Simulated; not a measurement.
This input was run:

```
crystal:
  lattice:
    - [2.0681302339, 1.1940355473, 7.9238821915]
    - [-2.0681302339, 1.1940355473, 7.9238821915]
    - [0.0, -2.3880710946, 7.9238821915]
  atoms:
    - { symbol: Rb, position: [0.0, 0.0, 0.0] }
    - { symbol: Lu, position: [0.5, 0.5, 0.5] }
    - { symbol: Se, position: [0.23048956, 0.23048956, 0.23048956] }
    - { symbol: Se, position: [0.76951044, 0.76951044, 0.76951044] }
kpoints:
  mp_grid: { grid: [7, 7, 7] }
  band_path:
    path:
      - [0.0, 0.0, 0.0]
      - [0.5, 0.5, 0.5]
      - [0.8181953775, 0.1818046225, 0.5]
      - [0.5, -0.1818046225, 0.1818046225]
      - [0.5, 0.0, 0.0]
      - [0.0, 0.0, 0.0]
      - [0.3409023112, -0.3409023112, 0.0]
      - [0.6590976888, 0.0, 0.3409023112]
      - [0.5, 0.0, 0.5]
    npoints: 8
scf:
  occupations: { method: fermi_dirac, width: 0.01 }
hamiltonian:
  xc: r2scan
  pseudopotentials: { kind: all_electron, lapw: { basis_error: 0.0005 } }
output:
  forces: true
  stress: true
  eigenvalues: true
  populations: true
  dos: { projected: true, de: 0.2, e_range: [-14, 8] }
```

What will the band structure and density of states look like? The path is Γ–T–H2–H0–L–Γ–S0–S2–F.

The bands leave a gap. The gap along this path is 2.36 eV and indirect, from the valence-band top at Γ to the conduction-band bottom at F; the smallest direct gap is 3.16 eV, at Γ. Two bands meet at the valence-band top at Γ: it is doubly degenerate (spin aside). The top valence band spans 1.4 eV and the lowest conduction band 1.5 eV. The direct gaps are 5.14 eV at S2, 3.78 eV at T and 5.14 eV at S0.

Spin-orbit coupling is left out, which matters for Lu.

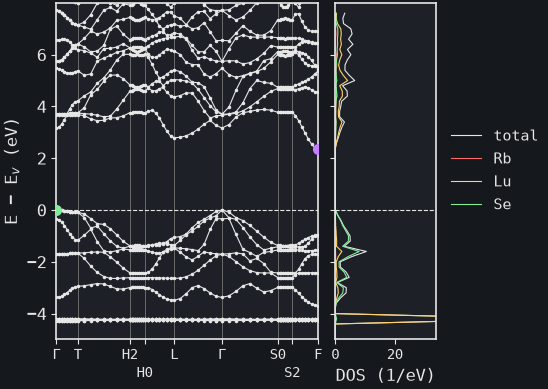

Band structure and density of states. Energies are counted from the top of the valence band. The path runs straight from each named point to the next. The partial curves are projected on atomic shells; they sum to less than the total at higher energies, where shells without a projector contribute.

Figure made from data computed with an electronic-structure code.

The run behind this (4 atoms in its input) needed 3 min of wall time on one thread (processor not recorded). The program was a development build.
